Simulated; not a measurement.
# CaC₂: holes along c and perpendicular to it

CaC₂ in the trigonal space group R3̄m, with a = 3.769 Å and c = 11.566 Å. The plot compares the c axis with directions perpendicular to it, at 300 K. The bands were computed in the unnamed code with LDA on 12 × 12 × 12 k-points. Transport follows from them with one relaxation time τ for all states and with bands that stay as they are when carriers are added.

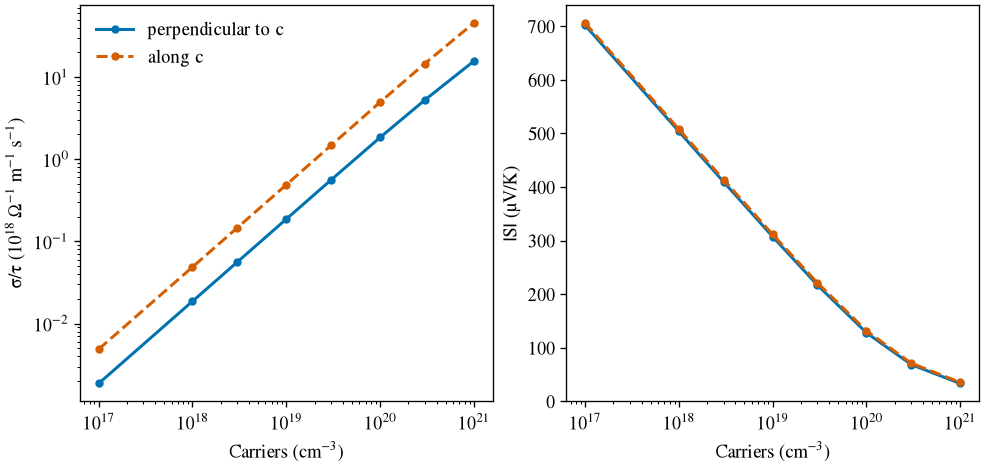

At 10²⁰ holes per cm³ σ/τ is 2.7 times as large along c as perpendicular to it, while |S| differs by 4 µV/K (128 perpendicular to c, 132 along it). That is typical of a band with unequal masses: the masses set the conductivity in each direction, while the Seebeck coefficient depends mainly on where the Fermi level lies. The ratio is that of σ/τ; a relaxation time that depends on direction would change it. Whether CaC₂ takes this structure at room conditions isn't tested here.

Wall times in the study that this comes from, which may hold more runs than are used here (unnamed code, LDA, CaC2, 3 atoms, cutoff 1115.7 eV), all on 4 threads of Arm Neoverse V1, shared host:

| run | k-mesh | dense mesh | wall time |
| --- | --- | --- | --- |
| SCF | 6×6×6 | – | 1.3 s |
| relaxation of atoms | 9×9×9 | – | 6.3 s |
| SCF, dense-mesh levels and bands, from a saved state | 9×9×9 | 12×12×12 | 9.4 s |
| SCF and states at listed k-points, from a saved state | 9×9×9 | – | 8 s |
